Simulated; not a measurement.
**Geometry relaxation, with input and output: Sn₃ClO₆ (part 1 of 3)**

System: Sn₃ClO₆ (slab, 20 atoms in the cell).
Method: DFT LDA, scalar-relativistic, plane waves, PAW, PAW set soft_1, no spin polarisation.

The structure derives from an entry of the Crystallography Open Database. The input holds or restrains some coordinates. It belongs to a series of runs on one base structure; here: end point B relaxed.

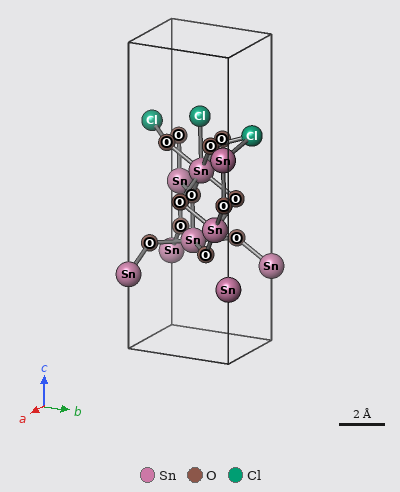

The structure as given in the input (ball-and-stick view of the cell of the calculation, with the vacuum cut short, seen slightly off an axis). An atom can appear more than once, as a periodic image.

**Input**
```yaml
crystal:
  lattice:
    - [5.708419, 0.0, 0.0]
    - [1.779587, 5.42394, 0.0]
    - [0.0, 0.0, 17.027074]
  atoms:
    - { symbol: Sn, position: [0.0, 0.0, 0.05873] }
    - { symbol: Sn, position: [0.38117085, 0.38117083, 0.12652476] }
    - { symbol: O, position: [0.16018585, 0.16018584, 0.14152096] }
    - { symbol: O, position: [0.07587083, 0.6864708, 0.12652476] }
    - { symbol: O, position: [0.60215585, 0.60215582, 0.11152856] }
    - { symbol: O, position: [0.68647087, 0.07587085, 0.12652476] }
    - { symbol: Sn, position: [0.7623417, 0.76234165, 0.19431952] }
    - { symbol: Sn, position: [0.14351257, 0.14351256, 0.26211429] }
    - { symbol: O, position: [0.92252755, 0.92252749, 0.27711049] }
    - { symbol: O, position: [0.83821257, 0.44881254, 0.26211429] }
    - { symbol: O, position: [0.36449757, 0.36449755, 0.24711808] }
    - { symbol: O, position: [0.44881255, 0.83821251, 0.26211429] }
    - { symbol: Sn, position: [0.52468342, 0.52468339, 0.32990905] }
    - { symbol: Sn, position: [0.90585427, 0.90585421, 0.39770381] }
    - { symbol: O, position: [0.68486926, 0.68486922, 0.41270001] }
    - { symbol: O, position: [0.60055429, 0.21115427, 0.39770381] }
    - { symbol: O, position: [0.12683929, 0.12683928, 0.38270761] }
    - { symbol: O, position: [0.21115426, 0.60055424, 0.39770381] }
    - { symbol: Cl, position: [0.4707543, 0.00762095, 0.44030311] }
    - { symbol: Cl, position: [0.49885932, -0.50114068, 0.47377921] }
basis:
  ecutwfc: 420.0
kpoints:
  mp_grid: { grid: [3, 3, 1] }
hamiltonian:
  xc: lda
  pseudopotentials: { kind: paw, paw: { folder: soft_1 } }
scf:
  occupations: { method: gaussian, width: 0.05 }
  lower_state_search: "off"
relax:
  f_tol: 0.03
  max_steps: 60
  adjacent_minimum: "off"
  constraints: [{ sites: [0, 1, 2, 3, 4, 5] }]
output:
  write_density: true
  write_potential: true
  elf: true
  volumetric_format: npy
```

Hardware: 4 threads of Arm Neoverse V1, 24 GiB of memory available, shared host.

Launched with:
```bash
dft run input.yaml --threads 4 --pin off --max-ram 10240MiB --backend cpu --events-out ev --progress --plain --runs-dir out
```

**The program's output**
```
Warning: [file] the record states the generating functional pbe (its physics header spells it `PBE`), which answers neither for hamiltonian.xc's functional nor for the lda family's — results may be inconsistent (PPs are generated against a specific XC)
Warning: [file] the record states the generating functional pbe (its physics header spells it `PBE`), which answers neither for hamiltonian.xc's functional nor for the lda family's — results may be inconsistent (PPs are generated against a specific XC)
Warning: [file] the record states the generating functional pbe (its physics header spells it `PBE`), which answers neither for hamiltonian.xc's functional nor for the lda family's — results may be inconsistent (PPs are generated against a specific XC)
Engine: dft, aarch64-unknown-linux-gnu
Pseudopotentials: kind: paw
Pseudopotential: Sn, paw, valence charge 14, recommended cutoff 420 eV (normal), [file]
Pseudopotential: O, paw, valence charge 6, recommended cutoff 420 eV (normal), [file]
Pseudopotential: Cl, paw, valence charge 7, recommended cutoff 420 eV (normal), [file]
Functional definition: SPW92
  exchange = slater_x
  correlation = pw_c
Crystal: 20 atoms, lattice volume = 527.194 Å³
Basis set: ecut = 420 eV, 10325 PW (Γ)
Bands: 105, of which v1, the nominal top of the filled ones, is band 85 counted from 1 (84 counted from 0)
Symmetry: 1 space group operations
Space group: P1 (ITA 1), of the structure as read, at distance tolerance 8.1e-5 Å
k-points: 5 of 9 (time reversal used)
Non-local potential: Sn, projectors of the file, l = 0: 2, l = 1: 2, l = 2: 2, l = 3: 1
Non-local potential: O, projectors of the file, l = 0: 2, l = 1: 2, l = 2: 1
Non-local potential: Cl, projectors of the file, l = 0: 2, l = 1: 2, l = 2: 1
PAW form: soft (Blöchl's): semilocal exchange-correlation on the pseudo side does not see the compensation charge
PAW frozen core: Sn, regenerated for the run's functional, and the local potential with it (the file was generated under x = pbe(κ = 0.804, μ = 0.2195149727645171), c = pbe(β = 0.06672455060314922))
PAW frozen core: O, regenerated for the run's functional, and the local potential with it (the file was generated under x = pbe(κ = 0.804, μ = 0.2195149727645171), c = pbe(β = 0.06672455060314922))
PAW frozen core: Cl, regenerated for the run's functional, and the local potential with it (the file was generated under x = pbe(κ = 0.804, μ = 0.2195149727645171), c = pbe(β = 0.06672455060314922))
PAW one-centre angular grid: Sn, 590 points (default); XC on 64 Gauss nodes
PAW one-centre angular grid: O, 110 points (default); XC on 64 Gauss nodes
PAW one-centre angular grid: Cl, 110 points (default); XC on 64 Gauss nodes
Initial density: superposition of atomic densities (neutral atoms: chi_scale 0, normalization atom)
Initial wavefunctions: pseudopotential atomic-orbital guess
Functional: x = slater, c = lda
SCF iter   1: F=—  HF=-44032.154530 eV  |F-HF|=—  |Δ(HF+E_count)|=         —  Δρ=1.09e-1  dr2=7.04e1  ethr=3.10e-3  ⟨swp⟩=8.0  Hψ=2423  notcnv=0  defer=1
preconditioner: auto → Resta (q_TF=auto, 2.259 Å⁻¹)  ε∞=2.4  [insulator: Δε(μ)=0.468 eV  Ē_g=17.780 eV  σ=0.050 eV  W_gap=1.00  n_scr=92 (ndim 8)  ℏωp=21.1 eV  f_vac=0.470  D(μ)=0.00/eV (n_scr^D=0)  ε∞_Penn≈2.4  vacuum switching on, ρ_ref=2.3e-2 e/Å³]
SCF iter   2: F=—  HF=-44017.773038 eV  |F-HF|=—  |Δ(HF+E_count)|=    1.44e1  Δρ=7.12e-2  dr2=2.72e1  ethr=3.10e-3  ⟨swp⟩=4.0  Hψ=1279  notcnv=0  defer=76
preconditioner: auto → LDOS  [metal: Δε(μ)=0.047 eV  Ē_g=17.191 eV  σ=0.050 eV  W_gap=0.50  n_scr=92 (ndim 8)  ℏωp=21.1 eV  f_vac=0.476  D(μ)=8.04/eV (n_scr^D=46)  β→1.0]
SCF iter   3: F=—  HF=-44013.621906 eV  |F-HF|=—  |Δ(HF+E_count)|=    4.15e0  Δρ=2.30e-2  dr2=1.75e0  ethr=3.10e-3  ⟨swp⟩=3.6  Hψ=927  notcnv=0  defer=69
SCF iter   4: F=—  HF=-44013.307000 eV  |F-HF|=—  |Δ(HF+E_count)|=   3.15e-1  Δρ=1.03e-2  dr2=7.05e-1  ethr=1.03e-3  ⟨swp⟩=2.2  Hψ=841  notcnv=0  defer=69
SCF iter   5: F=—  HF=-44013.246934 eV  |F-HF|=—  |Δ(HF+E_count)|=   6.01e-2  Δρ=7.94e-3  dr2=3.74e-1  ethr=4.15e-4  ⟨swp⟩=2.6  Hψ=688  notcnv=0  defer=69
SCF iter   6: F=—  HF=-44013.215015 eV  |F-HF|=—  |Δ(HF+E_count)|=   3.19e-2  Δρ=5.51e-3  dr2=2.08e-1  ethr=2.20e-4  ⟨swp⟩=2.0  Hψ=789  notcnv=0  defer=70
SCF iter   7: F=—  HF=-44013.198847 eV  |F-HF|=—  |Δ(HF+E_count)|=   1.62e-2  Δρ=3.73e-3  dr2=1.22e-1  ethr=1.23e-4  ⟨swp⟩=2.0  Hψ=576  notcnv=0  defer=70
SCF iter   8: F=—  HF=-44013.188272 eV  |F-HF|=—  |Δ(HF+E_count)|=   1.06e-2  Δρ=2.11e-3  dr2=4.03e-2  ethr=7.19e-5  ⟨swp⟩=1.0  Hψ=455  notcnv=0  defer=70
SCF iter   9: F=—  HF=-44013.183624 eV  |F-HF|=—  |Δ(HF+E_count)|=   4.65e-3  Δρ=7.43e-4  dr2=5.14e-3  ethr=2.37e-5  ⟨swp⟩=2.0  Hψ=509  notcnv=0  defer=70
SCF iter  10: F=—  HF=-44013.183320 eV  |F-HF|=—  |Δ(HF+E_count)|=   3.04e-4  Δρ=6.91e-4  dr2=3.46e-3  ethr=3.02e-6  ⟨swp⟩=2.0  Hψ=638  notcnv=0  defer=70
SCF iter  11: F=—  HF=-44013.183207 eV  |F-HF|=—  |Δ(HF+E_count)|=   1.12e-4  Δρ=3.19e-4  dr2=9.11e-4  ethr=2.03e-6  ⟨swp⟩=1.8  Hψ=527  notcnv=0  defer=70
SCF iter  12: F=—  HF=-44013.183190 eV  |F-HF|=—  |Δ(HF+E_count)|=   1.79e-5  Δρ=2.39e-4  dr2=3.55e-4  ethr=5.36e-7  ⟨swp⟩=2.0  Hψ=632  notcnv=0  defer=70
SCF iter  13: F=—  HF=-44013.183157 eV  |F-HF|=—  |Δ(HF+E_count)|=   3.24e-5  Δρ=1.33e-4  dr2=1.07e-4  ethr=2.09e-7  ⟨swp⟩=2.0  Hψ=694  notcnv=0  defer=70
SCF iter  14: F=—  HF=-44013.183160 eV  |F-HF|=—  |Δ(HF+E_count)|=   2.49e-6  Δρ=7.43e-5  dr2=3.22e-5  ethr=6.27e-8  ⟨swp⟩=2.0  Hψ=622  notcnv=0  defer=70
SCF iter  15: F=-44013.183151 eV  HF=-44013.183161 eV  |F-HF|=1.02e-5  |Δ(HF+E_count)|=   1.16e-6  Δρ=5.18e-5  dr2=1.55e-5  ethr=1.32e-8  ⟨swp⟩=13.2  Hψ=4969  notcnv=0
SCF 1 converged in 15 iterations: F = -44013.183151 eV  dr2 = 1.55e-5
  Residual-converged pass: ⟨swp⟩=1.0  Hψ=545  notcnv=0  max |occ|·‖R‖ = 6.8e-9 eV (tolerance 1.0e-8 eV)  dr2=1.55e-5  dr2_onsite=5.09e-7  max |Δocc| = 3.9e-11
  greatest PAW one-centre occupation: 0.998 electrons in one spin orbital (limit 2), on the Sn atom at site 7 (counted from 0), in its partial waves of l = 2
relax step   1: F+E_penalty+E_count = -44013.18315063 eV  Δ(F+E_penalty+E_count) = +0.000e0 eV  max|allowed force component| = 7.784e0 eV/Å  Δτ_max = 0.0000 Å  (15 SCF iters, dr2 threshold 2.25e-5 eV, accepted)
Initial density: handed on by an earlier stage of this run
Initial wavefunctions: those handed on with the density
iter 1 solved again at ethr=4.39e-4 eV; its pass at ethr=3.10e-3 eV (dr2=7.47e-1 eV) is discarded
SCF iter   1: F=—  HF=-44015.897484 eV  |F-HF|=—  |Δ(HF+E_count)|=         —  Δρ=1.18e-2  dr2=7.26e-1  ethr=4.39e-4  ⟨swp⟩=1.6  Hψ=2065  notcnv=0  defer=65
preconditioner: auto → LDOS  [insulator: Δε(μ)=0.054 eV  Ē_g=17.146 eV  σ=0.050 eV  W_gap=0.54  n_scr=92 (ndim 8)  ℏωp=21.1 eV  f_vac=0.481  D(μ)=10.11/eV (n_scr^D=52)  ε∞_Penn≈2.5  β→1.0]
SCF iter   2: F=—  HF=-44015.828338 eV  |F-HF|=—  |Δ(HF+E_count)|=   6.91e-2  Δρ=1.03e-2  dr2=3.92e-1  ethr=4.27e-4  ⟨swp⟩=3.0  Hψ=768  notcnv=0  defer=65
SCF iter   3: F=—  HF=-44015.756550 eV  |F-HF|=—  |Δ(HF+E_count)|=   7.18e-2  Δρ=2.87e-3  dr2=5.70e-2  ethr=2.31e-4  ⟨swp⟩=3.0  Hψ=863  notcnv=0  defer=65
SCF iter   4: F=—  HF=-44015.751491 eV  |F-HF|=—  |Δ(HF+E_count)|=   5.06e-3  Δρ=1.88e-3  dr2=2.73e-2  ethr=3.35e-5  ⟨swp⟩=2.0  Hψ=705  notcnv=0  defer=65
[...]
relax step   2: F+E_penalty+E_count = -44015.74751959 eV  Δ(F+E_penalty+E_count) = -2.564e0 eV  max|allowed force component| = 5.002e0 eV/Å  Δτ_max = 0.1947 Å  (11 SCF iters, dr2 threshold 1.00e-4 eV, accepted)
preconditioner: auto → LDOS  [insulator: Δε(μ)=0.122 eV  Ē_g=17.197 eV  σ=0.050 eV  W_gap=0.57  n_scr=92 (ndim 8)  ℏωp=21.1 eV  f_vac=0.477  D(μ)=8.51/eV (n_scr^D=46)  ε∞_Penn≈2.5  β→1.0]
relax step   3: F+E_penalty+E_count = -44017.59496426 eV  Δ(F+E_penalty+E_count) = -1.847e0 eV  max|allowed force component| = 2.582e0 eV/Å  Δτ_max = 0.1949 Å  (10 SCF iters, dr2 threshold 1.00e-4 eV, accepted)
preconditioner: auto → LDOS  [insulator: Δε(μ)=0.121 eV  Ē_g=17.204 eV  σ=0.050 eV  W_gap=0.91  n_scr=92 (ndim 8)  ℏωp=21.1 eV  f_vac=0.473  D(μ)=1.80/eV (n_scr^D=4)  ε∞_Penn≈2.5  β→1.0]
relax step   4: F+E_penalty+E_count = -44018.71472889 eV  Δ(F+E_penalty+E_count) = -1.120e0 eV  max|allowed force component| = 1.127e0 eV/Å  Δτ_max = 0.1990 Å  (9 SCF iters, dr2 threshold 1.00e-4 eV, accepted)
preconditioner: auto → LDOS  [metal: Δε(μ)=0.043 eV  Ē_g=17.152 eV  σ=0.050 eV  W_gap=0.45  n_scr=92 (ndim 8)  ℏωp=21.1 eV  f_vac=0.468  D(μ)=11.21/eV (n_scr^D=66)  β→1.0]
relax step   5: F+E_penalty+E_count = -44019.20005604 eV  Δ(F+E_penalty+E_count) = -4.853e-1 eV  max|allowed force component| = 8.955e-1 eV/Å  Δτ_max = 0.1998 Å  (10 SCF iters, dr2 threshold 1.00e-4 eV, accepted)
preconditioner: auto → LDOS  [metal: Δε(μ)=0.041 eV  Ē_g=17.123 eV  σ=0.050 eV  W_gap=0.44  n_scr=92 (ndim 8)  ℏωp=21.1 eV  f_vac=0.464  D(μ)=11.38/eV (n_scr^D=66)  β→1.0]
relax step   6: F+E_penalty+E_count = -44019.48323429 eV  Δ(F+E_penalty+E_count) = -2.832e-1 eV  max|allowed force component| = 9.380e-1 eV/Å  Δτ_max = 0.1930 Å  (12 SCF iters, dr2 threshold 1.00e-4 eV, accepted)
preconditioner: auto → LDOS  [metal: Δε(μ)=0.034 eV  Ē_g=17.133 eV  σ=0.050 eV  W_gap=0.36  n_scr=92 (ndim 8)  ℏωp=21.1 eV  f_vac=0.462  D(μ)=7.57/eV (n_scr^D=46)  β→1.0]
relax step   7: F+E_penalty+E_count = -44019.71852236 eV  Δ(F+E_penalty+E_count) = -2.353e-1 eV  max|allowed force component| = 7.384e-1 eV/Å  Δτ_max = 0.1953 Å  (12 SCF iters, dr2 threshold 1.00e-4 eV, accepted)
preconditioner: auto → Resta (q_TF=auto, 2.259 Å⁻¹)  ε∞=2.5  [insulator: Δε(μ)=0.296 eV  Ē_g=17.148 eV  σ=0.050 eV  W_gap=1.00  n_scr=92 (ndim 8)  ℏωp=21.1 eV  f_vac=0.461  D(μ)=0.00/eV (n_scr^D=0)  ε∞_Penn≈2.5  vacuum switching on, ρ_ref=2.1e-2 e/Å³]
preconditioner: auto → LDOS  [insulator: Δε(μ)=0.109 eV  Ē_g=17.160 eV  σ=0.050 eV  W_gap=0.88  n_scr=92 (ndim 8)  ℏωp=21.1 eV  f_vac=0.461  D(μ)=3.07/eV (n_scr^D=4)  ε∞_Penn≈2.5  β→1.0]
  Residual-converged pass: ⟨swp⟩=1.0  Hψ=545  notcnv=0  max |occ|·‖R‖ = 7.0e-9 eV (tolerance 1.0e-8 eV)  dr2=2.13e-5  dr2_onsite=8.27e-7  max |Δocc| = 1.2e-10
  greatest PAW one-centre occupation: 0.997 electrons in one spin orbital (limit 2), on the Sn atom at site 7 (counted from 0), in its partial waves of l = 2
relax step   8: F+E_penalty+E_count = -44019.96018347 eV  Δ(F+E_penalty+E_count) = -2.417e-1 eV  max|allowed force component| = 9.679e-1 eV/Å  Δτ_max = 0.2000 Å  (13 SCF iters, dr2 threshold 1.00e-4 eV, accepted)
preconditioner: auto → Resta (q_TF=auto, 2.259 Å⁻¹)  ε∞=2.5  [insulator: Δε(μ)=0.442 eV  Ē_g=17.153 eV  σ=0.050 eV  W_gap=1.00  n_scr=92 (ndim 8)  ℏωp=21.1 eV  f_vac=0.461  D(μ)=0.00/eV (n_scr^D=0)  ε∞_Penn≈2.5  vacuum switching on, ρ_ref=2.1e-2 e/Å³]
preconditioner: auto → LDOS  [metal: Δε(μ)=0.033 eV  Ē_g=17.155 eV  σ=0.050 eV  W_gap=0.36  n_scr=92 (ndim 8)  ℏωp=21.1 eV  f_vac=0.460  D(μ)=12.72/eV (n_scr^D=74)  β→1.0]
relax step   9: F+E_penalty+E_count = -44020.22861001 eV  Δ(F+E_penalty+E_count) = -2.684e-1 eV  max|allowed force component| = 1.629e0 eV/Å  Δτ_max = 0.2000 Å  (13 SCF iters, dr2 threshold 1.00e-4 eV, accepted)
preconditioner: auto → Resta (q_TF=auto, 2.259 Å⁻¹)  ε∞=2.5  [insulator: Δε(μ)=0.551 eV  Ē_g=17.165 eV  σ=0.050 eV  W_gap=1.00  n_scr=92 (ndim 8)  ℏωp=21.1 eV  f_vac=0.460  D(μ)=0.00/eV (n_scr^D=0)  ε∞_Penn≈2.5  vacuum switching on, ρ_ref=2.1e-2 e/Å³]
preconditioner: auto → LDOS  [insulator: Δε(μ)=0.153 eV  Ē_g=17.162 eV  σ=0.050 eV  W_gap=0.97  n_scr=92 (ndim 8)  ℏωp=21.1 eV  f_vac=0.460  D(μ)=0.67/eV (n_scr^D=2)  ε∞_Penn≈2.5  β→1.0]
relax step  10: F+E_penalty+E_count = -44020.53202022 eV  Δ(F+E_penalty+E_count) = -3.034e-1 eV  max|allowed force component| = 2.248e0 eV/Å  Δτ_max = 0.1948 Å  (8 SCF iters, dr2 threshold 1.00e-4 eV, accepted)
preconditioner: auto → Resta (q_TF=auto, 2.259 Å⁻¹)  ε∞=2.5  [insulator: Δε(μ)=0.783 eV  Ē_g=17.187 eV  σ=0.050 eV  W_gap=1.00  n_scr=92 (ndim 8)  ℏωp=21.1 eV  f_vac=0.459  D(μ)=0.00/eV (n_scr^D=0)  ε∞_Penn≈2.5  vacuum switching on, ρ_ref=2.1e-2 e/Å³]
relax step  11: F+E_penalty+E_count = -44020.86128281 eV  Δ(F+E_penalty+E_count) = -3.293e-1 eV  max|allowed force component| = 1.936e0 eV/Å  Δτ_max = 0.1948 Å  (6 SCF iters, dr2 threshold 1.00e-4 eV, accepted)
preconditioner: auto → Resta (q_TF=auto, 2.259 Å⁻¹)  ε∞=2.5  [insulator: Δε(μ)=1.187 eV  Ē_g=17.250 eV  σ=0.050 eV  W_gap=1.00  n_scr=92 (ndim 8)  ℏωp=21.1 eV  f_vac=0.460  D(μ)=0.00/eV (n_scr^D=0)  ε∞_Penn≈2.5  vacuum switching on, ρ_ref=2.2e-2 e/Å³]
relax step  12: F+E_penalty+E_count = -44021.05549925 eV  Δ(F+E_penalty+E_count) = -1.942e-1 eV  max|allowed force component| = 7.912e-1 eV/Å  Δτ_max = 0.1954 Å  (7 SCF iters, dr2 threshold 1.00e-4 eV, accepted)
preconditioner: auto → Resta (q_TF=auto, 2.259 Å⁻¹)  ε∞=2.5  [insulator: Δε(μ)=1.330 eV  Ē_g=17.263 eV  σ=0.050 eV  W_gap=1.00  n_scr=92 (ndim 8)  ℏωp=21.1 eV  f_vac=0.461  D(μ)=0.00/eV (n_scr^D=0)  ε∞_Penn≈2.5  vacuum switching on, ρ_ref=2.2e-2 e/Å³]
relax step  13: F+E_penalty+E_count = -44021.13246086 eV  Δ(F+E_penalty+E_count) = -7.696e-2 eV  max|allowed force component| = 5.501e-1 eV/Å  Δτ_max = 0.1938 Å  (6 SCF iters, dr2 threshold 1.00e-4 eV, accepted)
preconditioner: auto → Resta (q_TF=auto, 2.259 Å⁻¹)  ε∞=2.5  [insulator: Δε(μ)=1.295 eV  Ē_g=17.267 eV  σ=0.050 eV  W_gap=1.00  n_scr=92 (ndim 8)  ℏωp=21.1 eV  f_vac=0.460  D(μ)=0.00/eV (n_scr^D=0)  ε∞_Penn≈2.5  vacuum switching on, ρ_ref=2.2e-2 e/Å³]
relax step  14: F+E_penalty+E_count = -44021.15816601 eV  Δ(F+E_penalty+E_count) = -2.571e-2 eV  max|allowed force component| = 4.327e-1 eV/Å  Δτ_max = 0.1934 Å  (6 SCF iters, dr2 threshold 5.05e-5 eV, accepted)
preconditioner: auto → Resta (q_TF=auto, 2.259 Å⁻¹)  ε∞=2.5  [insulator: Δε(μ)=1.302 eV  Ē_g=17.256 eV  σ=0.050 eV  W_gap=1.00  n_scr=92 (ndim 8)  ℏωp=21.1 eV  f_vac=0.460  D(μ)=0.00/eV (n_scr^D=0)  ε∞_Penn≈2.5  vacuum switching on, ρ_ref=2.2e-2 e/Å³]
relax step  15: F+E_penalty+E_count = -44021.17590537 eV  Δ(F+E_penalty+E_count) = -1.774e-2 eV  max|allowed force component| = 1.164e-1 eV/Å  Δτ_max = 0.0810 Å  (6 SCF iters, dr2 threshold 9.05e-5 eV, accepted)
preconditioner: auto → Resta (q_TF=auto, 2.259 Å⁻¹)  ε∞=2.5  [insulator: Δε(μ)=1.335 eV  Ē_g=17.275 eV  σ=0.050 eV  W_gap=1.00  n_scr=92 (ndim 8)  ℏωp=21.1 eV  f_vac=0.461  D(μ)=0.00/eV (n_scr^D=0)  ε∞_Penn≈2.5  vacuum switching on, ρ_ref=2.2e-2 e/Å³]
relax step  16: F+E_penalty+E_count = -44021.17498876 eV  Δ(F+E_penalty+E_count) = +9.166e-4 eV  max|allowed force component| = 1.959e-1 eV/Å  Δτ_max = 0.0576 Å  (7 SCF iters, dr2 threshold 9.81e-7 eV, rejected (line search))
preconditioner: auto → Resta (q_TF=auto, 2.259 Å⁻¹)  ε∞=2.5  [insulator: Δε(μ)=1.338 eV  Ē_g=17.275 eV  σ=0.050 eV  W_gap=1.00  n_scr=92 (ndim 8)  ℏωp=21.1 eV  f_vac=0.461  D(μ)=0.00/eV (n_scr^D=0)  ε∞_Penn≈2.5  vacuum switching on, ρ_ref=2.2e-2 e/Å³]
relax step  17: F+E_penalty+E_count = -44021.18019434 eV  Δ(F+E_penalty+E_count) = -4.289e-3 eV  max|allowed force component| = 2.624e-2 eV/Å  Δτ_max = 0.0276 Å  (8 SCF iters, accepted)
```

Run time: the LDA relaxation behind this (20 atoms in its input) took 2.9 min (wall time) on 4 threads of Arm Neoverse V1. The machine was shared with other jobs. The program was a development build.
